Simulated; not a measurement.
# BGeNH+ (triplet): correlated methods under varied settings

Aim: run BGeNH+ (triplet) at one geometry under a spread of methods and options, and see what each costs and gives.

Program: an electronic-structure code, Gaussian basis. Level of theory: the settings change from run to run. These are calculated values, not measurements.

18 further runs of the same task are left out: 7 that didn't finish, 11 set aside as unsound or not needed.

## (1) What is computed

The geometry is a PBE0/def2-TZVP stationary point (not a proven minimum) of the parent state, kept for this charge and spin. No spin-orbit coupling is included. The filled d shell of Ge may be among the frozen orbitals whatever the setting's name suggests; the logs give the count.

4 atoms, charge 1, spin multiplicity 3.

Atoms are counted from 1 here; the program's logs count them from 0.

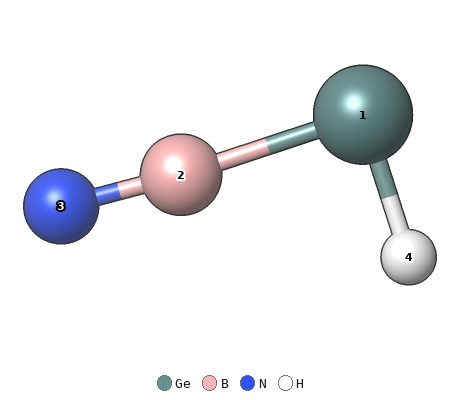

The structure; germanium teal, boron pink, nitrogen blue, hydrogen white; atoms are numbered from 1 in the order of the file.

Coordinates:

```xyz
4
BGeHN
Ge    0.0000   -0.0304    0.6983
B     0.0000    0.0435   -1.3321
N     0.0000    0.0118   -2.6461
H     0.0000    1.5575    0.7363
```

## (2) CISD/cc-pVDZ

in.yaml reads:

```yaml
crystal:
  periodic: [false, false, false]
  atoms:
    - {symbol: Ge, position_ang: [0.000000, -0.030376, 0.698274]}
    - {symbol: B, position_ang: [0.000000, 0.043546, -1.332114]}
    - {symbol: N, position_ang: [0.000000, 0.011842, -2.646111]}
    - {symbol: H, position_ang: [0.000000, 1.557476, 0.736277]}
basis:
  gaussian: {orbitals: cc-pVDZ}
total_charge: 1
magnetization: {spin_polarized: false, initial_magnetization: 2}
correlation: {active_space: {ras: {orbitals: [5, 2, 37], electrons: 12, max_holes: 2, max_particles: 2}, fixed_orbitals: true}}
scf: {lower_state_search: off}
output: {forces: true}
```

On the command line:

```bash
$ dft run in.yaml --threads 1 --pin off --events-out ev --progress --plain --max-ram 2393MiB
```

Log:

```text
Functional definition: HF
  name "HF"
  cite "Fock, Z. Phys. 61, 126 (1930) doi:10.1007/BF01340294"
  parent pbe
  exchange = exact_x
  correlation = 0
these checks for a lower state are left out or cut short: starts, cluster_reference, orbital_swaps, neighbouring_geometries, increment
640 factors; integrals over basis functions are off by at most 1.1e-3 eV
mean field evaluation 1: about -58607.8940 eV, gradient 7.0e1 eV
mean field evaluation 2: about -58608.0217 eV, gradient 6.9e1 eV
mean field evaluation 4: about -58620.9217 eV, gradient 3.4e1 eV
mean field evaluation 8: about -58629.7367 eV, gradient 1.7e0 eV
mean field evaluation 16: about -58629.8882 eV, gradient 2.3e-1 eV
mean field -58629.89238588 eV, -2154.6088044125 hartree, gradient 2.2e-6 eV, S^2 2.000000; 0 other end points of the search recorded, 0 dependent functions left out
reference -58629.89238588 eV, -2154.6088044125 hartree; 23, 21 occupied and 37, 39 virtual orbitals, 640 factors
state -58637.10955207 eV, -2154.8740303782 hartree
the calculation of the forces begins
Total energy: -58637.10955207 eV, -2154.8740303782 hartree
Atom 0 at     0.000000    -0.030376     0.698274 Å, force     0.000000     1.441682    -0.814525 eV/Å
Atom 1 at     0.000000     0.043546    -1.332114 Å, force     0.000000    -1.152890     0.074634 eV/Å
Atom 2 at     0.000000     0.011842    -2.646111 Å, force    -0.000000     0.165921    -0.380605 eV/Å
Atom 3 at     0.000000     1.557476     0.736277 Å, force    -0.000000    -0.454713     1.120496 eV/Å
Dipole moment:    -0.000000     0.002931     0.817959 e Å
Checks for a lower state left out: starts, cluster_reference, orbital_swaps, neighbouring_geometries, increment
```

It took 8.5 s on 1 thread of Arm Neoverse V1, shared host.

From the report: 156,594 determinants.

## (3) MP2 on ROHF/STO-3G

in.yaml reads:

```yaml
crystal:
  periodic: [false, false, false]
  atoms:
    - {symbol: Ge, position_ang: [0.000000, -0.030376, 0.698274]}
    - {symbol: B, position_ang: [0.000000, 0.043546, -1.332114]}
    - {symbol: N, position_ang: [0.000000, 0.011842, -2.646111]}
    - {symbol: H, position_ang: [0.000000, 1.557476, 0.736277]}
basis:
  gaussian: {orbitals: STO-3G}
total_charge: 1
magnetization: {spin_polarized: false, initial_magnetization: 2}
correlation: {method: mp2, electrons: valence}
```

Same command.

Log:

```text
Functional definition: HF
  name "HF"
  cite "Fock, Z. Phys. 61, 126 (1930) doi:10.1007/BF01340294"
  parent pbe
  exchange = exact_x
  correlation = 0
321 factors; integrals over basis functions are off by at most 1.1e-4 eV
mean field evaluation 1: about -57941.2536 eV, gradient 5.6e1 eV
mean field evaluation 2: about -57941.2649 eV, gradient 5.6e1 eV
mean field evaluation 4: about -57955.9522 eV, gradient 2.4e1 eV
mean field evaluation 8: about -57961.9618 eV, gradient 2.6e0 eV
mean field evaluation 16: about -57962.2535 eV, gradient 4.9e-2 eV
mean field evaluation 32: about -57961.1678 eV, gradient 4.3e0 eV
mean field evaluation 64: about -57961.5949 eV, gradient 5.3e-1 eV
mean field evaluation 96: about -57961.0780 eV, gradient 4.5e0 eV
mean field evaluation 128: about -57956.7712 eV, gradient 6.3e0 eV
mean field evaluation 160: about -57962.2514 eV, gradient 1.4e-1 eV
mean field evaluation 192: about -57959.0212 eV, gradient 2.1e0 eV
mean field -57962.25358886 eV, -2130.0735311641 hartree, gradient 1.0e-6 eV, S^2 2.000000; 19 other end points of the search recorded, 0 dependent functions left out
mean field evaluation 224: about -57962.5415 eV, gradient 3.2e-1 eV
mean field evaluation 256: about -57962.5849 eV, gradient 4.6e-2 eV
mean field evaluation 288: about -57960.2238 eV, gradient 4.8e0 eV
mean field evaluation 320: about -57962.4090 eV, gradient 1.1e-3 eV
11 core orbitals not correlated: weight in the atoms' cores, before any rotation towards them, 1.000 or more for the frozen orbitals, at most 0.000 for the correlated occupied ones
reference -57962.25358886 eV, -2130.0735311641 hartree; 12, 10 occupied and 6, 8 virtual orbitals, 321 factors
second order -3.39527536 eV of doubles, -0.02475253 eV of singles
Total energy: -57965.67361675 eV, -2130.1992148709 hartree
```

Run time: 3.3 s. Hardware: 1 thread of Arm Neoverse V1, shared host.

## (4) HF/STO-3G

in.yaml: that of step 3 with these lines changed.

```diff
@@ -11,2 +11,3 @@
 magnetization: {spin_polarized: false, initial_magnetization: 2}
-correlation: {method: mp2, electrons: valence}
+hamiltonian: {xc: hf}
+output: {orbitals: {seedname: orbitals}}
```

Launched as before.

Log:

```text
Functional definition: HF
  name "HF"
  cite "Fock, Z. Phys. 61, 126 (1930) doi:10.1007/BF01340294"
  parent pbe
  exchange = exact_x
  correlation = 0
321 factors; integrals over basis functions are off by at most 1.1e-4 eV
mean field evaluation 1: about -57941.2536 eV, gradient 5.6e1 eV
mean field evaluation 2: about -57941.2649 eV, gradient 5.6e1 eV
mean field evaluation 4: about -57955.9522 eV, gradient 2.4e1 eV
mean field evaluation 8: about -57961.9618 eV, gradient 2.6e0 eV
mean field evaluation 16: about -57962.2535 eV, gradient 4.9e-2 eV
mean field evaluation 32: about -57962.1899 eV, gradient 2.9e-1 eV
mean field evaluation 64: about -57961.7099 eV, gradient 5.4e0 eV
mean field evaluation 96: about -57960.1141 eV, gradient 3.9e0 eV
mean field evaluation 128: about -57962.0337 eV, gradient 7.6e-1 eV
mean field evaluation 160: about -57956.1506 eV, gradient 3.8e1 eV
mean field evaluation 192: about -57958.8655 eV, gradient 1.0e0 eV
mean field evaluation 224: about -57962.0494 eV, gradient 5.9e-2 eV
mean field evaluation 256: about -57950.7529 eV, gradient 7.8e0 eV
mean field -57962.25358886 eV, -2130.0735311641 hartree, gradient 1.2e-5 eV, S^2 2.000000; 4 other end points of the search recorded, 0 dependent functions left out
reference -57962.25358886 eV, -2130.0735311641 hartree; 23, 21 occupied and 6, 8 virtual orbitals, 321 factors
Total energy: -57962.25358886 eV, -2130.0735311641 hartree
```

Run time: 0.81 s. Hardware: 1 thread of Arm Neoverse V1, shared host.

## (5) CASSCF(4,8)/STO-3G

in.yaml: that of step 4 with these lines changed.

```diff
@@ -11,3 +11,3 @@
 magnetization: {spin_polarized: false, initial_magnetization: 2}
-hamiltonian: {xc: hf}
-output: {orbitals: {seedname: orbitals}}
+correlation: {active_space: {window: {electrons: 4, orbitals: 8}}}
+output: {forces: true}
```

The command is unchanged.

Log:

```text
Functional definition: HF
  name "HF"
  cite "Fock, Z. Phys. 61, 126 (1930) doi:10.1007/BF01340294"
  parent pbe
  exchange = exact_x
  correlation = 0
321 factors; integrals over basis functions are off by at most 1.1e-4 eV
mean field evaluation 1: about -57941.2536 eV, gradient 5.6e1 eV
mean field evaluation 2: about -57941.2649 eV, gradient 5.6e1 eV
mean field evaluation 4: about -57955.9522 eV, gradient 2.4e1 eV
mean field evaluation 8: about -57961.9618 eV, gradient 2.6e0 eV
mean field evaluation 16: about -57962.2535 eV, gradient 4.9e-2 eV
mean field evaluation 32: about -57961.1678 eV, gradient 4.3e0 eV
mean field evaluation 64: about -57961.5949 eV, gradient 5.3e-1 eV
mean field evaluation 96: about -57961.0780 eV, gradient 4.5e0 eV
mean field evaluation 128: about -57956.7712 eV, gradient 6.3e0 eV
mean field evaluation 160: about -57962.2514 eV, gradient 1.4e-1 eV
mean field evaluation 192: about -57959.0212 eV, gradient 2.1e0 eV
mean field -57962.25358886 eV, -2130.0735311641 hartree, gradient 1.0e-6 eV, S^2 2.000000; 19 other end points of the search recorded, 0 dependent functions left out
reference -57962.25358886 eV, -2130.0735311641 hartree; 23, 21 occupied and 6, 8 virtual orbitals, 321 factors
state -57963.98433217 eV, -2130.1371348076 hartree
the calculation of the forces begins
Total energy: -57963.98433217 eV, -2130.1371348076 hartree
Atom 0 at     0.000000    -0.030376     0.698274 Å, force     0.000000     3.450924    -3.091895 eV/Å
Atom 1 at     0.000000     0.043546    -1.332114 Å, force    -0.000000    -1.475153     3.453152 eV/Å
Atom 2 at     0.000000     0.011842    -2.646111 Å, force     0.000000     0.171459    -1.719977 eV/Å
Atom 3 at     0.000000     1.557476     0.736277 Å, force    -0.000000    -2.147230     1.358720 eV/Å
Dipole moment:     0.000000    -0.031597     0.785340 e Å
```

Wall time 6.5 s (1 thread of Arm Neoverse V1, shared host).

From the report: 784 determinants; active occupations 1.87, 1.00, 0.98, 0.12, 0.02, 0.00, 0.00, 0.00.

## (6) CCSD(T) on ROHF/cc-pVDZ

in.yaml: that of step 5 with these lines changed.

```diff
@@ -8,6 +8,5 @@
 basis:
-  gaussian: {orbitals: STO-3G}
+  gaussian: {orbitals: cc-pVDZ, fitting: {mean_field: def2-universal-jkfit}}
 total_charge: 1
 magnetization: {spin_polarized: false, initial_magnetization: 2}
-correlation: {active_space: {window: {electrons: 4, orbitals: 8}}}
-output: {forces: true}
+correlation: {method: ccsd_t, electrons: outside_noble_gas}
```

Same command.

Log:

```text
Functional definition: HF
  name "HF"
  cite "Fock, Z. Phys. 61, 126 (1930) doi:10.1007/BF01340294"
  parent pbe
  exchange = exact_x
  correlation = 0
436 factors; integrals over basis functions are off by at most 4.1e-1 eV
mean field evaluation 1: about -58607.9503 eV, gradient 7.0e1 eV
mean field evaluation 2: about -58507.9848 eV, gradient 1.3e2 eV
mean field evaluation 4: about -58628.0274 eV, gradient 8.8e0 eV
mean field evaluation 8: about -58629.8240 eV, gradient 1.0e0 eV
mean field evaluation 16: about -58489.8639 eV, gradient 1.3e2 eV
mean field evaluation 32: about -58629.8905 eV, gradient 3.5e-4 eV
mean field evaluation 64: about -58627.0808 eV, gradient 1.0e1 eV
mean field evaluation 96: about -58629.8870 eV, gradient 2.0e-1 eV
mean field evaluation 128: about -58628.9321 eV, gradient 2.9e0 eV
mean field evaluation 160: about -58626.9279 eV, gradient 8.6e0 eV
mean field evaluation 192: about -58629.8798 eV, gradient 5.3e-1 eV
mean field evaluation 224: about -58626.0939 eV, gradient 5.3e0 eV
mean field evaluation 256: about -58626.9607 eV, gradient 2.4e0 eV
mean field evaluation 288: about -58627.2810 eV, gradient 3.6e-2 eV
mean field evaluation 320: about -58630.2963 eV, gradient 2.9e-2 eV
mean field evaluation 352: about -58627.2697 eV, gradient 4.3e-1 eV
mean field evaluation 384: about -58629.8520 eV, gradient 1.1e0 eV
mean field evaluation 416: about -58622.7924 eV, gradient 1.4e0 eV
mean field evaluation 448: about -58624.3905 eV, gradient 2.6e0 eV
mean field evaluation 480: about -58622.7148 eV, gradient 4.5e-2 eV
mean field evaluation 512: about -58621.1818 eV, gradient 3.3e-2 eV
mean field evaluation 544: about -58621.2344 eV, gradient 6.7e0 eV
mean field evaluation 576: about -58622.1597 eV, gradient 2.8e-4 eV
mean field evaluation 608: about -58628.0060 eV, gradient 5.6e0 eV
mean field evaluation 640: about -58626.2736 eV, gradient 2.4e-4 eV
mean field evaluation 672: about -58625.2918 eV, gradient 1.8e-1 eV
mean field evaluation 704: about -58630.2964 eV, gradient 2.8e-2 eV
mean field evaluation 736: about -58626.8288 eV, gradient 1.3e1 eV
mean field evaluation 768: about -58626.6626 eV, gradient 1.7e1 eV
mean field evaluation 800: about -58627.6344 eV, gradient 4.3e0 eV
mean field evaluation 832: about -58625.5418 eV, gradient 1.6e0 eV
mean field -58630.29641686 eV, -2154.6236522774 hartree, gradient 1.6e-6 eV, S^2 2.000000; 17 other end points of the search recorded, 0 dependent functions left out
mean field evaluation 864: about -58630.5209 eV, gradient 2.5e-2 eV
mean field evaluation 896: about -58629.1000 eV, gradient 3.5e0 eV
mean field evaluation 928: about -58628.9211 eV, gradient 2.5e0 eV
mean field evaluation 960: about -58629.4446 eV, gradient 3.7e0 eV
determinant -58630.29641686 eV, -2154.6236522774 hartree, with singles and doubles -58637.58385023 eV, -2154.8914605142 hartree
determinant -58629.89048661 eV, -2154.6087346157 hartree, with singles and doubles -58637.86943045 eV, -2154.9019553936 hartree
determinant -58629.66792125 eV, -2154.6005554897 hartree, with singles and doubles -58637.68224011 eV, -2154.8950762753 hartree
determinant -58628.51443602 eV, -2154.5581656892 hartree, with singles and doubles -58636.98398901 eV, -2154.8694160210 hartree
determinant -58627.28102394 eV, -2154.5128386313 hartree, with singles and doubles -58634.71428749 eV, -2154.7860060285 hartree
determinant -58626.82623456 eV, -2154.4961254299 hartree, with singles and doubles -58635.45269981 eV, -2154.8131421806 hartree
determinant -58630.29641686 eV, -2154.6236522774 hartree, with singles and doubles -58637.72345700 eV, -2154.8965909683 hartree
determinant -58629.89048661 eV, -2154.6087346157 hartree, with singles and doubles -58637.89379019 eV, -2154.9028505977 hartree
determinant -58629.66792125 eV, -2154.6005554897 hartree, with singles and doubles -58637.71296032 eV, -2154.8962052223 hartree
16 core orbitals not correlated: weight in the atoms' cores, before any rotation towards them, 1.000 or more for the frozen orbitals, at most 0.000 for the correlated occupied ones
reference -58629.89048661 eV, -2154.6087346158 hartree; 7, 5 occupied and 37, 39 virtual orbitals, 436 factors
second order -6.92841234 eV of doubles, -0.08936167 eV of singles
cycle   1  -8.00330540 eV  change   -1.8e-6 eV  update   4.4e-6
perturbative correction -0.38134418 eV, -0.0140141403 hartree
Total energy: -58638.27513619 eV, -2154.9168648047 hartree
```

Wall time 30 s (1 thread of Arm Neoverse V1, shared host).

From the report: correlation -8.3846 eV; T1 0.054; largest double amplitude 0.09.

## (7) CCSD on ROHF/cc-pVDZ

in.yaml: that of step 6 with these lines changed.

```diff
@@ -8,5 +8,5 @@
 basis:
-  gaussian: {orbitals: cc-pVDZ, fitting: {mean_field: def2-universal-jkfit}}
+  gaussian: {orbitals: cc-pVDZ, point_charges: [{charge: 1.00, position_ang: [3.975, -0.320, 0.168]}]}
 total_charge: 1
 magnetization: {spin_polarized: false, initial_magnetization: 2}
-correlation: {method: ccsd_t, electrons: outside_noble_gas}
+correlation: {method: ccsd, electrons: outside_noble_gas, diis_vectors: 12}
```

The command is unchanged.

Log:

```text
Functional definition: HF
  name "HF"
  cite "Fock, Z. Phys. 61, 126 (1930) doi:10.1007/BF01340294"
  parent pbe
  exchange = exact_x
  correlation = 0
640 factors; integrals over basis functions are off by at most 1.1e-3 eV
mean field evaluation 1: about -58605.1585 eV, gradient 6.8e1 eV
mean field evaluation 2: about -58605.2893 eV, gradient 6.7e1 eV
mean field evaluation 4: about -58618.2026 eV, gradient 3.2e1 eV
mean field evaluation 8: about -58626.1056 eV, gradient 1.9e0 eV
mean field evaluation 16: about -58626.2900 eV, gradient 2.0e-1 eV
mean field evaluation 32: about -58626.2372 eV, gradient 1.1e0 eV
mean field evaluation 64: about -58623.4540 eV, gradient 8.2e0 eV
mean field evaluation 96: about -58625.1988 eV, gradient 3.5e0 eV
mean field evaluation 128: about -58625.2368 eV, gradient 7.8e0 eV
mean field evaluation 160: about -58626.2795 eV, gradient 6.9e-1 eV
mean field evaluation 192: about -58626.3981 eV, gradient 1.0e1 eV
mean field evaluation 224: about -58625.0062 eV, gradient 9.5e-1 eV
mean field evaluation 256: about -58626.2941 eV, gradient 1.9e-2 eV
mean field evaluation 288: about -58625.9351 eV, gradient 2.6e-2 eV
mean field evaluation 320: about -58622.8750 eV, gradient 4.5e0 eV
mean field evaluation 352: about -58624.0819 eV, gradient 1.2e0 eV
mean field evaluation 384: about -58621.1074 eV, gradient 2.4e1 eV
mean field evaluation 416: about -58626.7970 eV, gradient 3.3e-2 eV
mean field evaluation 448: about -58624.8365 eV, gradient 3.9e0 eV
mean field evaluation 480: about -58626.2808 eV, gradient 1.6e-1 eV
mean field evaluation 512: about -58626.2938 eV, gradient 4.3e-2 eV
mean field evaluation 544: about -58622.6662 eV, gradient 1.1e-1 eV
mean field evaluation 576: about -58622.8805 eV, gradient 1.0e1 eV
mean field evaluation 608: about -58618.3474 eV, gradient 9.2e0 eV
mean field evaluation 640: about -58619.7014 eV, gradient 6.4e-1 eV
mean field evaluation 672: about -58617.7976 eV, gradient 6.6e0 eV
mean field evaluation 704: about -58618.6482 eV, gradient 3.7e0 eV
mean field -58626.79707926 eV, -2154.4950539924 hartree, gradient 2.6e-6 eV, S^2 2.000000; 20 other end points of the search recorded, 0 dependent functions left out
mean field evaluation 736: about -58619.5393 eV, gradient 2.1e1 eV
mean field evaluation 768: about -58626.4826 eV, gradient 1.3e0 eV
mean field evaluation 800: about -58626.7201 eV, gradient 2.7e0 eV
mean field evaluation 832: about -58626.8259 eV, gradient 9.5e-2 eV
mean field evaluation 864: about -58621.3369 eV, gradient 1.4e1 eV
mean field evaluation 896: about -58624.9658 eV, gradient 5.9e0 eV
mean field evaluation 928: about -58621.5098 eV, gradient 1.6e1 eV
mean field evaluation 960: about -58624.2633 eV, gradient 7.1e0 eV
mean field evaluation 992: about -58627.0683 eV, gradient 1.6e-1 eV
determinant -58626.79707926 eV, -2154.4950539924 hartree, with singles and doubles -58634.06920545 eV, -2154.7622997006 hartree
determinant -58626.29418906 eV, -2154.4765731184 hartree, with singles and doubles -58634.33930507 eV, -2154.7722256789 hartree
determinant -58625.93494043 eV, -2154.4633709748 hartree, with singles and doubles -58634.04383141 eV, -2154.7613672220 hartree
determinant -58625.88831697 eV, -2154.4616575942 hartree, with singles and doubles -58634.22787909 eV, -2154.7681308495 hartree
determinant -58624.94362633 eV, -2154.4269408537 hartree, with singles and doubles -58633.49881442 eV, -2154.7413382169 hartree
determinant -58624.12712180 eV, -2154.3969348655 hartree, with singles and doubles -58631.55757537 eV, -2154.6699989978 hartree
determinant -58626.79707926 eV, -2154.4950539924 hartree, with singles and doubles -58634.16205880 eV, -2154.7657119985 hartree
determinant -58626.29418906 eV, -2154.4765731184 hartree, with singles and doubles -58634.36886908 eV, -2154.7733121362 hartree
determinant -58625.93494043 eV, -2154.4633709748 hartree, with singles and doubles -58634.08811982 eV, -2154.7629947909 hartree
determinant -58625.88831697 eV, -2154.4616575942 hartree, with singles and doubles -58634.36730333 eV, -2154.7732545956 hartree
unrestricted determinant -58627.08954232 eV, -2154.5058018116 hartree, S^2 2.5138
16 core orbitals not correlated: weight in the atoms' cores, before any rotation towards them, 1.000 or more for the frozen orbitals, at most 0.000 for the correlated occupied ones
reference -58626.29418906 eV, -2154.4765731184 hartree; 7, 5 occupied and 37, 39 virtual orbitals, 640 factors
second order -6.98094252 eV of doubles, -0.09136952 eV of singles
cycle   1  -8.07468019 eV  change   -1.6e-7 eV  update   4.7e-6
Total energy: -58634.36886925 eV, -2154.7733121422 hartree
```

It took 32 s on 1 thread of Arm Neoverse V1, shared host.

From the report: correlation -8.0747 eV; T1 0.059; largest double amplitude 0.09.

(Continued in part 2 of 2.)
